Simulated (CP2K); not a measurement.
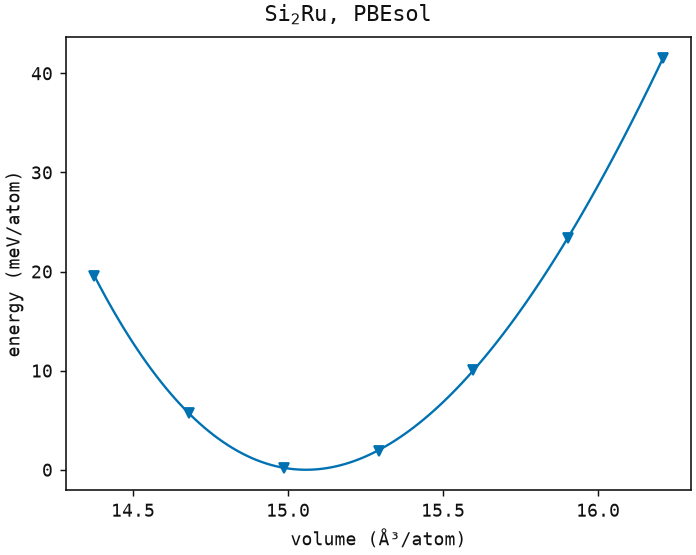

The plot gives the computed energy against volume for Si₂Ru, space group Fm-3m (No. 225).

The given structure:
```
CELL_PARAMETERS angstrom
4.01820 0.00000 0.00000
2.00910 3.47986 0.00000
2.00910 1.15995 3.28084
ATOMIC_POSITIONS crystal
Ru 0.00000 0.00000 0.00000
Si 0.75000 0.75000 0.75000
Si 0.25000 0.25000 0.25000
```

Computed with CP2K 2026.2: DFT in Gaussian orbitals with a plane-wave density, no spin polarisation; energies at scaled volumes of the given cell, shape and fractions fixed, counted from the fit's minimum, third-order Birch-Murnaghan fit. Level: PBEsol.

- k mesh: 8×8×8
- occupations: Fermi–Dirac
- smearing width: 0.0259 eV
- potentials: GTH PBE with UZH TZVP basis
- density cutoff: 6123 eV
- program settings: ngrids 4, basis sets Ru TZVP-MOLOPT-PBE-GTH-q16, basis sets Si TZVP-MOLOPT-PBE-GTH-q4, cutoff ry 450 Ry, rel cutoff ry 60 Ry

From this curve and the settings, what does the calculation give for the pressure at the same points?

The pressure falls from 9.54 GPa at volume 14.37 Å³/atom to −10.75 GPa at 16.21 Å³/atom, and changes sign near 15.06 Å³/atom.

```tsv
volume (Å³/atom)	pressure (GPa)
14.37	9.54
14.68	4.99
14.99	0.93
15.29	-2.70
15.60	-5.72
15.90	-8.21
16.21	-10.75
```

Time and hardware: the PBEsol equation of state behind this (3 atoms in its input) took 4.2 min (wall time) on one thread of AMD EPYC 9R45 (Zen 5). The host was shared with other jobs.
